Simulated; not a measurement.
# Bands of ThTeO along high-symmetry lines

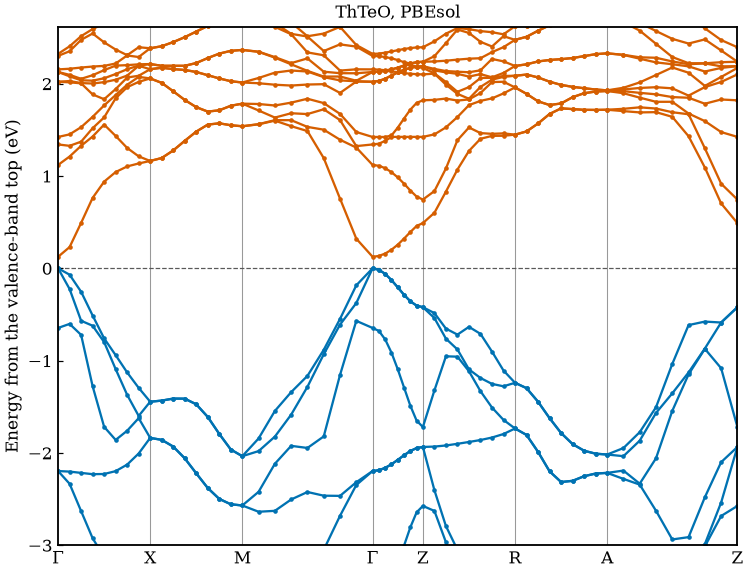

ThTeO in the tetragonal space group P4/nmm, a = 4.128 Å and c = 7.558 Å. These bands were taken from a PBEsol calculation by the program (a plane-wave cutoff of 420 eV and 10 × 10 × 6 k-points). Dots are the computed points. Zero is the top of the valence band.

Both band edges lie at Γ on this path. The smallest gap on the path, 0.12 eV, is a vertical one to within 0.01 eV. The run leaves out spin–orbit coupling, which for Th and Te splits and shifts bands noticeably.

```
point  highest filled (eV)  lowest empty (eV)  difference (eV)
    Γ                 0.00               0.12             0.12
    X                −1.45               1.16             2.61
    M                −2.03               1.54             3.57
    Z                −0.42               0.49             0.91
    R                −1.24               1.45             2.69
    A                −2.02               1.72             3.73
```

Wall times of the underlying runs (PBEsol, ThTeO, 6 atoms, k-mesh 10×10×6, cutoff 420 eV), all on 4 threads of Arm Neoverse V2, shared host:

| run | dense mesh | wall time |
| --- | --- | --- |
| relaxation of atoms | – | 34 s |
| SCF, dense-mesh levels and bands, from a saved state | 10×10×6 | 11 s |
